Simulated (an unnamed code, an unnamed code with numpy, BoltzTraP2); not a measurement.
# CaGaSiH: hole mobility, acoustic against temperature, fitted and tested on a withheld row

System: CaGaSiH, 1 Ca, 1 Ga, 1 Si and 1 H in the cell, space group P3m1. Cell as run: a = 4.091, b = 4.091, c = 4.763 Å, angles 90.0, 90.0, 120.0°, 4 atoms. From the study “What limits the mobility in CaGaSiH”.

Method: DFT PBEsol, scalar-relativistic, plane waves, PAW (unnamed code). Settings shared by all rows: cutoff 420 eV. The relaxation-time mobilities include in-scattering, computed again from the inputs after a first pass without it. The continuum model cannot tell whether a carrier traps itself on a few atoms, as holes do in many halides and oxides. Two models stand side by side: the polaron model dresses the carrier and counts polar modes alone, while the relaxation-time model keeps the bare mass and adds acoustic and impurity scattering, so their mobilities need not agree. Hellwarth's formula also reads low where kT is well under the phonon energy, by about 3kT/2ħω. These are closed-form models on parabolic, isotropic bands, good for trends.

Models at n = N_ionised = 1e16 cm^-3; no intervalley or optical deformation scattering.

Computed values, one withheld:

| temperature (K) | hole mobility, acoustic (cm²/Vs) |
| --- | --- |
| 100 | 97000 |
| 150 | 52900 |
| 200 | 34300 |
| 300 | 18700 |
| 400 | ? |
| 500 | 8690 |
| 700 | 5250 |

Choose a law, fit it, and give the withheld hole mobility, acoustic (temperature = 400 K).

**Law.** Phonon-limited mobilities often follow a power of the temperature over a limited range, a straight line of ln μ against ln T. Only rows from 200 K up are used. In symbols, ln μ = c0 + c1 ln T, with hole mobility, acoustic in cm²/Vs.

**Fit.** Least squares on 4 rows: the means are 5.94195 for ln T and 9.47878 for ln μ; the sums about the means are Sxx = 0.916402 and Sxy = -1.3732. So c1 = Sxy/Sxx = -1.4985 and c0 = 9.47878 − c1 × 5.94195 = 18.383.

| temperature (K) | ln T | ln μ | computed | fit | computed − fit |
| --- | --- | --- | --- | --- | --- |
| 200 | 5.2983 | 10.4429 | 34300 | 34320.5 | -20.5 |
| 300 | 5.7038 | 9.8363 | 18700 | 18692.1 | 7.9 |
| 500 | 6.2146 | 9.0699 | 8690 | 8694.3 | -4.3 |
| 700 | 6.5511 | 8.5660 | 5250 | 5251.0 | -1.0 |

The exponent is c1 = -1.5, so μ goes as T^-1.5 over this range. This recovers the T^(−3/2) law that the deformation-potential formula has built in.

**Prediction.** At temperature = 400 K, ln T = 5.9915, the fit gives ln μ = 9.4047, so the law predicts 12145.8 cm²/Vs. The computed value is 12100 cm²/Vs, 45.8 below the prediction (0.4 % of it). The row lies between fitted rows, so this is an interpolation.

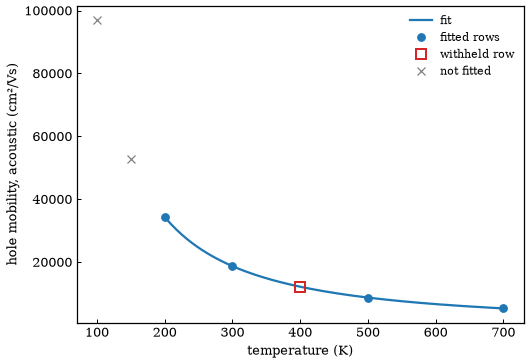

The rows, the fitted law and the withheld row.

Wall times in the study that this comes from, which may hold more runs than are used here (PBEsol, CaGaSiH, 4 atoms), all on 2 threads of Arm Neoverse V2, shared host:

| program | run | k-mesh | cutoff | dense mesh | runs | wall time |
| --- | --- | --- | --- | --- | --- | --- |
| unnamed code | SCF | 6×6×4 | 420 eV | – | 1 | 1.4 s |
| unnamed code | relaxation of atoms | 12×12×8 | 420 eV | – | 1 | 38 s |
| unnamed code | SCF, dense-mesh levels and bands, from a saved state | 12×12×8 | 420 eV | 18×18×12 | 1 | 25 s |
| unnamed code | SCF and states at listed k-points, from a saved state | 12×12×8 | 420 eV | – | 1 | 17 s |
| BoltzTraP2 | BoltzTraP2 interpolation and integration | – | – | 18×18×12 | 1 | 4.5 s |
| unnamed code | relaxation of atoms and states at listed k-points | 9×9×6 | 420 eV | – | 6 | 18 to 41 s each |
| unnamed code | DFPT phonons | 12×12×8 | 420 eV | – | 1 | 4.7 min |

[Hosts, paths, dates, database ids (printed as entryN), source tags and the programs' standing remarks are cut or masked in the printed files.]
